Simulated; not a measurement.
# ScF3 (Pm-3m): F_i (4-fold void), q = +1, part 2 of 2

Aim: the structure, spin and electronic states of F_i (4-fold void) in ScF3 (Pm-3m) with charge +1. The model is a cell of 48 host atoms with 1 F put in.

Plane-wave PAW DFT, PBEsol; relaxation and single points of a defect supercell at fixed charge in a uniform background.

So far: The starting structure; Relaxation, PBEsol.

### Step 2. Relaxation, PBEsol (continued)

Level of this step: plane-wave PAW DFT, PBEsol; relaxation of all atoms of a defect supercell at fixed charge in a uniform background.

Relaxation path:

| step | energy less that of the first step (eV) | largest force component (eV/Å) |
| --- | --- | --- |
| 1 | 0.0000 | 1.4838 |
| 2 | -0.6891 | 0.8900 |
| 3 | -1.0542 | 0.3225 |
| 4 | -1.1576 | 0.5908 |
| 5 | -1.4909 | 0.8255 |
| 6 | -1.4988 | 1.2442 |
| 7 | -1.7198 | 0.3448 |
| 8 | -1.6724 | 0.5910 |
| 9 | -1.7529 | 0.0957 |
| 10 | -1.7569 | 0.0382 |
| 11 | -1.7582 | 0.0198 |

Relaxation step 8 was tried and not accepted.

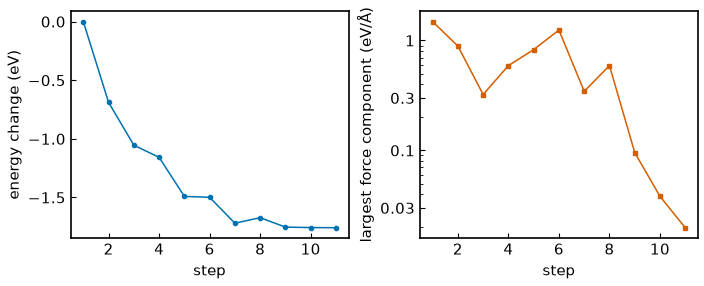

Energy and largest force along the relaxation.

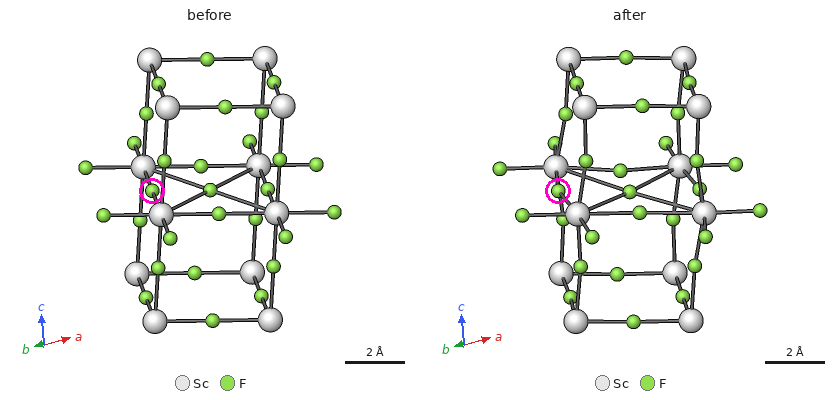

Before and after: the atoms that start within 5 Å of the centre. F9, which moves most, is ringed if it is among them.

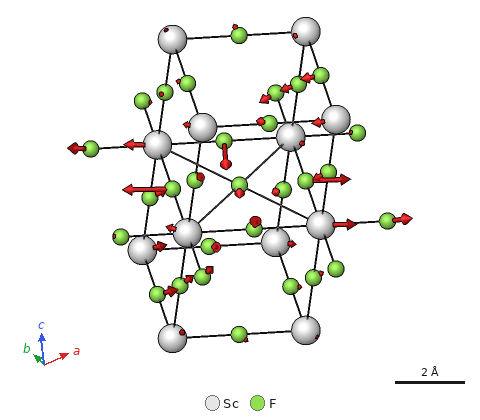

Displacements in the relaxation from the typed sites near the centre, exaggerated, the mean shift taken out; the longest in the cell stands for 0.47 Å.

The atoms that moved most (Å, from the sites as typed, ahead of the random displacement, the mean shift of all atoms taken out):

```
atom      dx      dy      dz  length
  F9   0.362  -0.183  -0.235   0.469
 F21  -0.255  -0.191  -0.319   0.451
 F11  -0.311   0.168   0.212   0.412
 Sc5  -0.202   0.103   0.134   0.264
 F23  -0.212   0.119  -0.048   0.248
 F46   0.216  -0.087   0.062   0.241
Sc25   0.190  -0.088  -0.116   0.240
 F20   0.090   0.075   0.171   0.207
```

The largest force component ends at 0.0198 eV/Å, within the tolerance of 0.02 eV/Å. The energy fell by 1.76 eV, counted from the randomly displaced start.

Neighbours of F49 at the end:

```csv
atom,distance (Å)
F20,1.676
F21,1.713
F11,2.445
F9,2.463
Sc3,2.764
Sc6,2.955
Sc5,2.972
Sc25,3.120
```

Among the atoms that came to bonding distance: F20–F49 1.68 Å (from 2.00); F21–F49 1.71 Å (from 2.02).

### Step 3. Single point

Defect states can disperse in a cell of this size, so the energy is taken again at a 2×2×2 shifted mesh, on the relaxed structure. This run also reports how far each state near the gap is spread.

The sampling is now a 2×2×2 shifted mesh.

qp1.point/input.yaml

```yaml
crystal:
  checkpoint: "../qp1.relax_smeared.run"
  host: checkpoint
total_charge: 1
basis:
  ecutwfc: 420
  xc_grid: 2
hamiltonian:
  xc: pbesol
kpoints:
  mp_grid: { grid: [2, 2, 2], shift: [0.5, 0.5, 0.5] }
scf:
  occupations: { method: fermi_dirac, width: 0.01 }
  max_iter: 100
output:
  forces: true
  eigenvalues: true
  charged_corrections:
    epsilon: 2.25
    static_epsilon: 8.33
    defect_position: [0.250965, 0.749035, 0.374517]
  eigenstates: { localisation: true }
  populations: true
  band_densities: [{ bands: [v1, v1] }, { bands: [c1, c1] }]
  write_density: true
  write_potential: true
  volumetric_format: npy
checkpoint:
  read: "../qp1.relax_smeared.run"
  write: "../qp1.point.run"
  compress: false
  write_wavefunctions: false
  write_every: 100000
```

The run is started by

```
> dft run input.yaml --threads 4 --pin off --max-ram 6594MiB --backend cpu --events-out ev --progress --plain --runs-dir out
```

Numbers of over 12 decimals in the logs are rounded to 6 here.

Output:

```text
[...]
crystal.checkpoint: the structure is that of <dir>, a `relax` run, at its step 11: its result, under pbesol at a charge of 1 e; 49 atoms read, 0 with a starting moment; crystal.structure_sha256 for this input is
[...]
Crystal: 49 atoms, lattice volume = 779.863 Å³
Basis set: ecut = 420 eV, 15171 PW (Γ), exchange–correlation on 128×128×160 points (8 copies of the dense FFT grid, shifted against one another)
Bands: 244, of which v1, the nominal top of the filled ones, is band 195 counted from 1 (194 counted from 0)
Symmetry: 1 space group operations
[...]
k-points: 4 of 8 (time reversal used)
[...]
Stability of the state it starts from, as read at its close in the unpolarized treatment: not read negative (Ritz values of 1 − χ₀K, real part plus size of imaginary part, from 1.0 to 1.0, by its mixing steps under no symmetry)
[...]
iter 1 solved again at ethr=1.51e-7 eV; its pass at ethr=3.10e-3 eV (dr2=5.89e-4 eV) is discarded
SCF iter   1: F=—  HF=-55039.073956 eV  |F-HF|=—  |Δ(HF+E_count)|=         —  Δρ=4.56e-4  dr2=1.29e-3  ethr=1.51e-7  ⟨swp⟩=4.0  Hψ=5742  notcnv=0
eigensolver tolerance schedule calibrated: the retry pair's looser diagonalisation under-reported the residual by θ = 0.54 (0.13/decade); [...]
[...]
SCF iter   2: F=—  HF=-55039.073643 eV  |F-HF|=—  |Δ(HF+E_count)|=   3.13e-4  Δρ=2.10e-4  dr2=1.07e-4  ethr=1.51e-7  ⟨swp⟩=2.0  Hψ=1740  notcnv=0
[...]
SCF iter   7: F=-55039.074750 eV  HF=-55039.074750 eV  |F-HF|=9.55e-9  |Δ(HF+E_count)|=   1.05e-8  Δρ=2.57e-6  dr2=4.14e-8  ethr=1.61e-11  ⟨swp⟩=6.2  Hψ=5693  notcnv=0
SCF 1 converged in 7 iterations: F = -55039.074750 eV  dr2 = 4.14e-8
[...]
SCF converged after 7 iterations
Free energy (F): -55039.074750 eV
[...]
Internal energy: -55039.074750 eV  (E = F + TS)
E sigma→0 (E₀):  -55039.074750 eV
Fermi energy:    0.455403 eV
[...]
--- Forces (eV/Å), atoms counted from 1 ---
  atom   1  Sc     0.00458213     0.00725791     0.00015362
  atom   2  Sc     0.01164552     0.00458522     0.00880479
  atom   3  Sc    -0.01643703     0.01535298     0.02495872
  [... 1 atom left out ...]
  atom   5  Sc     0.01825255    -0.00781776    -0.00664076
  atom   6  Sc    -0.00091746     0.00134775     0.00035860
  [... 2 atoms left out ...]
  atom   9  F      0.00000168     0.00586056     0.00896100
  [... 1 atom left out ...]
  atom  11  F     -0.00188784    -0.00241877    -0.00669825
  [... 6 atoms left out ...]
  atom  18  F      0.00934013    -0.00959941    -0.00371858
  [... 1 atom left out ...]
  atom  20  F     -0.00722029    -0.01355735    -0.01988598
  atom  21  F     -0.00178253    -0.00089330    -0.00321466
  [... 3 atoms left out ...]
  atom  25  Sc    -0.01911129    -0.00147101    -0.00155463
  [... 23 atoms left out ...]
  atom  49  F      0.01532788     0.00470012     0.00957856
  max |Σ_I F_I| component: 1.02e-5 eV/Å
--- Charged-cell corrections in eV (Makov–Payne, q = +1.000 e, ε = 2.250 of the electrons, 8.330 with the ions) ---
[...]
E_corr1          = +0.980760  (monopole, q²α_M/2εL)
  F Makov-Payne    = n/a  (the rows are of the electrons' constant alone; dft place-levels tells what screens the charge)
[...]
--- Band table (eV) ---
[...]
[... further k-points left out ...]
--- Löwdin populations: 49 sites ---
  site symbol       q [e]
     0     Sc      9.5452
     1     Sc      9.5495
     2     Sc      9.5580
  [... 1 atom left out ...]
     4     Sc      9.5599
     5     Sc      9.5533
  [... 2 atoms left out ...]
     8      F      7.4559
  [... 1 atom left out ...]
    10      F      7.4556
  [... 6 atoms left out ...]
    17      F      7.4518
  [... 1 atom left out ...]
    19      F      7.1957
    20      F      7.2331
  [... 3 atoms left out ...]
    24     Sc      9.5565
  [... 23 atoms left out ...]
    48      F      7.0071
  spilling = 0.002165 (of n_electrons = 390.000000)
--- Band densities, each state counted as filled ---
  window                                       electrons  max residual (eV)  cut levels
  bands: [v1, v1]                               2.000000             3.2e-9           0
  bands: [c1, c1]                               2.000000             5.8e-5           0
```

The job ended after 41 s (4 threads of Arm Neoverse V2, shared host; peak memory 3.5 GiB; 2.6 min of CPU time).

Under PBEsol at a 2×2×2 shifted mesh the largest force component on this structure is 0.02 eV/Å.

From eigenstates.tsv, first k-point; energies on the run's zero. The participation number counts the atoms that a state is spread over, of 49; bands count from 0.

```
spin  band  energy (eV)  occupation  participation  largest share on  share
both   189       -0.371        2.00           21.7               F16   0.09
both   190       -0.358        2.00           21.4               F34   0.10
both   191       -0.320        2.00           17.0               F17   0.10
both   192       -0.248        2.00           18.5               F35   0.10
both   193       -0.239        2.00           18.2               F40   0.09
both   194       -0.195        2.00           13.7               F33   0.12
both   195        1.098        0.00            2.9               F49   0.46
both   196        6.057        0.00            6.5               Sc6   0.26
both   197        6.072        0.00           12.6               Sc6   0.17
both   198        6.174        0.00           16.4               Sc6   0.11
both   199        6.204        0.00           15.9               Sc3   0.11
```

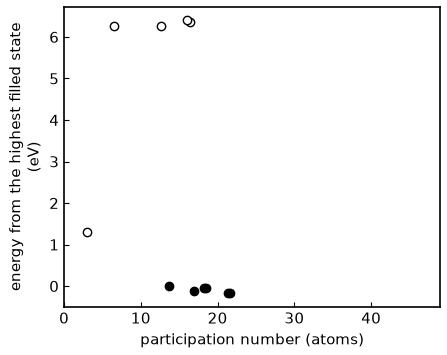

States next to the filling edge at the first k-point: energy against spread. Filled marks are occupied, open marks empty.

Under PBEsol at the first k-point of a 2×2×2 shifted mesh, the highest filled state is spread over 14 of 49 atoms, and the lowest empty one, 1.29 eV above it, is spread over 3 of 49 atoms.

Löwdin populations of the atoms near the centre, and their excess over far atoms of the same element, which can also hold differences between inequivalent host sites (the log counts sites from 0):

| atom | distance from the centre (Å) | electrons | excess |
| --- | --- | --- | --- |
| F49 | 0.13 | 7.007 | -0.432 |
| F21 | 1.58 | 7.233 | -0.206 |
| F20 | 1.81 | 7.196 | -0.244 |
| F11 | 2.42 | 7.456 | 0.016 |
| F9 | 2.48 | 7.456 | 0.016 |
| Sc6 | 2.85 | 9.553 | 0.007 |
| Sc3 | 2.87 | 9.558 | 0.012 |
| Sc5 | 3.04 | 9.560 | 0.013 |

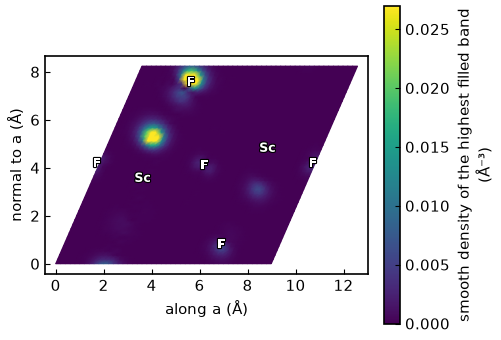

Smooth density of the highest filled band in the ab plane at fractional z = 0.375, through the centre, with atoms of Sc and F within 0.45 Å of it.

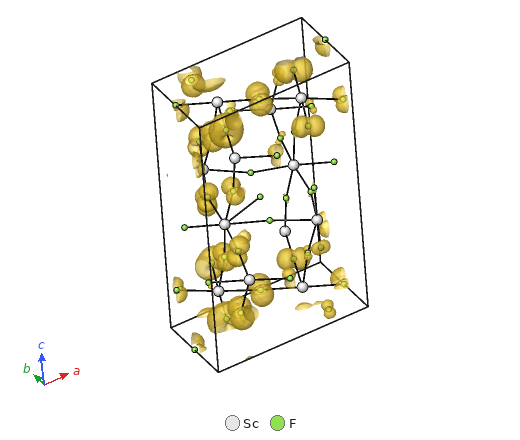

Surface of smooth density of the highest filled band = 0.017 Å⁻³, which holds about 70 % of the integral of its size. Bonds to atoms that aren't drawn are left out.

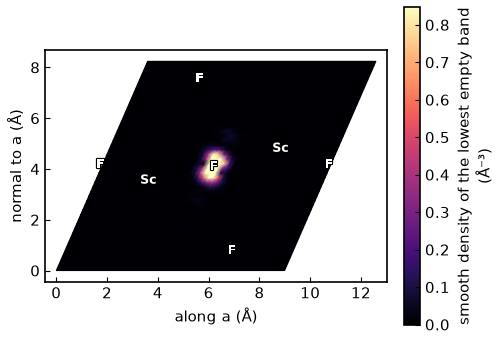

Smooth density of the lowest empty band in the ab plane at fractional z = 0.375, through the centre, with atoms of Sc and F within 0.45 Å of it.

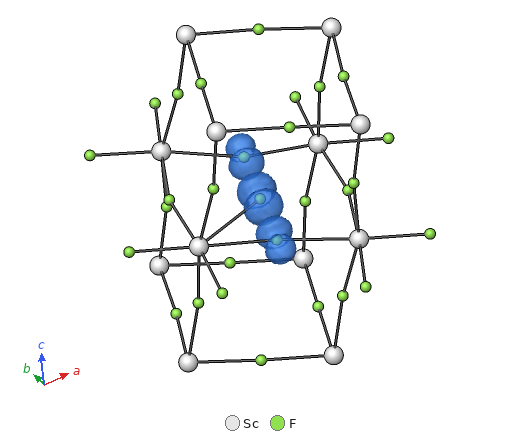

Surface of smooth density of the lowest empty band = 0.18 Å⁻³, which holds about 70 % of the integral of its size. Atoms within 5.5 Å of the centre are drawn.

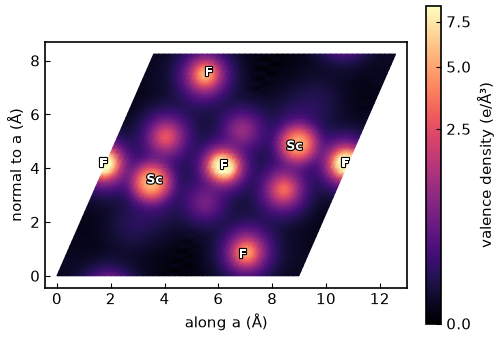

Valence density in the ab plane at fractional z = 0.375, through the centre, with atoms of Sc and F within 0.45 Å of it. It is the smooth field of the valence electrons, not physical close to the nuclei. The colour scale is stretched toward low values.

From the caveats of place-levels on the PBEsol run of this state at a 2×2×2 shifted mesh, each cut to its opening words:

- charge +1: how wide its charge is, is not read beside other atoms or cores, and a band state would take no correction
- charge +1: its alignment with the host at atomic sites is doubtful: the mean over the far sites moves by -0.1129 eV from their farther parts to their nearer, more than [...]
- charge +1: its displacements don't fall off away from the defect: farther atoms stand 0.095 Å off the host's places

### Step 4. Results

```
charge                                                                 : +1
total moment                                                           : none, the run has no spin polarisation
energy gained in the first finished relaxation of this state as set up : 1.76 eV, from the start as set up
largest displacement from the places given at the start                : 0.47 Å
neighbours of F49                                                      : F 1.68, F 1.71, F 2.44, F 2.46, Sc 2.76, Sc 2.96, Sc 2.97 Å
highest filled state at the first k-point                              : spread over 14 of 49 atoms
lowest empty state at the first k-point                                : 1.29 eV above it, spread over 3 of 49 atoms
```

At charge +1 the cell relaxes by 1.76 eV from its start (a figure that depends in part on that start) in its first finished relaxation; after the last one (PBEsol) atoms stand up to 0.47 Å from the places given at the start; at the first k-point the highest filled state is spread over 14 of 49 atoms and the lowest empty one lies 1.29 eV above it. place-levels (PBEsol) holds charge +1 at 0 μB, and puts (+1/0) at -0.05 eV above the valence top, with a gap of 6.26 eV. The energy fell by 1.758 eV from the randomly displaced start; against the sites as typed, F9 ends farthest off, by 0.47 Å, once the mean shift is taken out. Fixed occupations did not converge here, and a width of 0.01 eV did. Limits: the images are only 9.0 Å apart; PBEsol makes the gap too small and tends to spread out bound carriers.

[Logs are printed without paths, hosts, clocks, repeated set-up lines and the standing remarks that a program may print on its own settings, such as how far it seeks lower states.]

[Hosts, paths, dates, database ids (printed as entryN), source tags and the programs' standing remarks are cut or masked in the printed files.]

[A defect's name tells the site on which it was built; relaxed atoms can leave that site.]

[For some hosts the program warned that the k-mesh of the response run may be too coarse for force constants and the static dielectric constant; such warnings are not shown here.]
